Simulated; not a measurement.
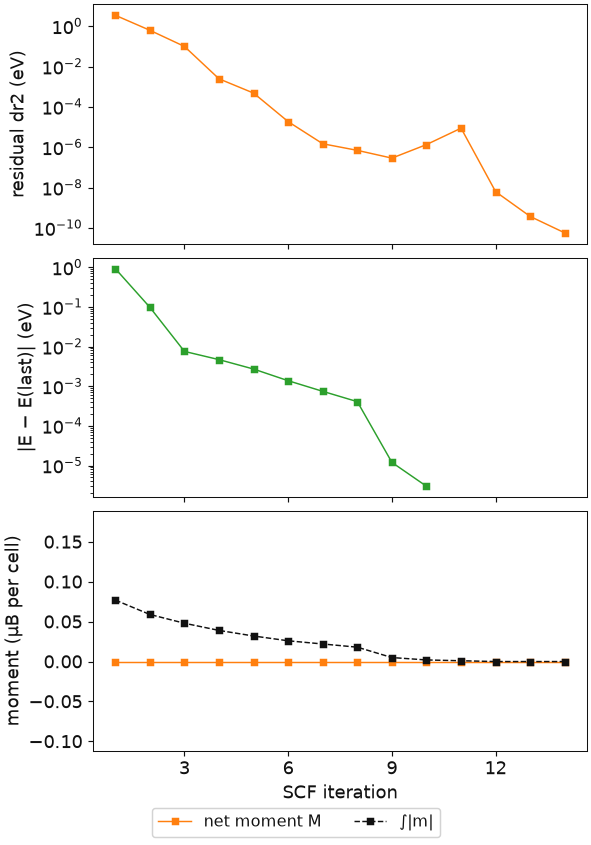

The plot shows the SCF iterations of a calculation: density residual dr2, distance of the Harris–Foulkes energy from its last value, magnetic moments. Energy differences below 3 × 10⁻⁶ eV aren't drawn. dr2 is the charge part; the magnetisation has a residual of its own.

BAs (4 atoms in the cell), run with an electronic-structure code.

```
crystal:
  lattice:
    - [0.0, -2.4044111616, -2.4044111616]
    - [-2.4044111616, 0.0, -2.4044111616]
    - [2.4044111616, 2.4044111616, -4.8088223233]
  atoms:
    - { symbol: B, position: [0.0391461863, -0.0782923668, -5.7e-09], spin: 0.2 }
    - { symbol: B, position: [0.4608538137, 0.5782923668, 0.5000000057], spin: 0.2 }
    - { symbol: As, position: [0.419570252, 0.2858595399, 0.8749999561], spin: 0.2 }
    - { symbol: As, position: [0.830429748, 0.9641404601, 0.3750000439], spin: 0.2 }
kpoints:
  mp_grid: { grid: [12, 12, 10] }
hamiltonian:
  xc: revpbe
scf:
  occupations: { method: gaussian, width: 0.05 }
output:
  forces: true
  eigenvalues: true
  stress: true
magnetization:
  spin_polarized: true
```

Run as:
```bash
dft run input.yaml --threads 2 --pin off --max-ram 5120MiB --backend cpu --events-out ev --progress --plain --runs-dir out
```

Was self-consistency reached?

Answer. Converged, in 14 iterations. The residual falls unevenly and jumps up by a factor of two or more twice on the way down. The program keeps the magnetisation out of the quasi-Newton mixer until iteration 7 and then restarts the mixer with it.

What happens to the magnetisation?

Answer. The net moment stays at 0.00 μB per cell. ∫|m| ends at 0.0 μB, so the magnetism dies out.

Run time: the run behind this (4 atoms in its input) took 65 s of wall time on 2 threads of Intel Xeon 6975P-C (Granite Rapids), with a peak memory of 1.7 GiB. The host was shared, so the time is rough. The program was a development build.
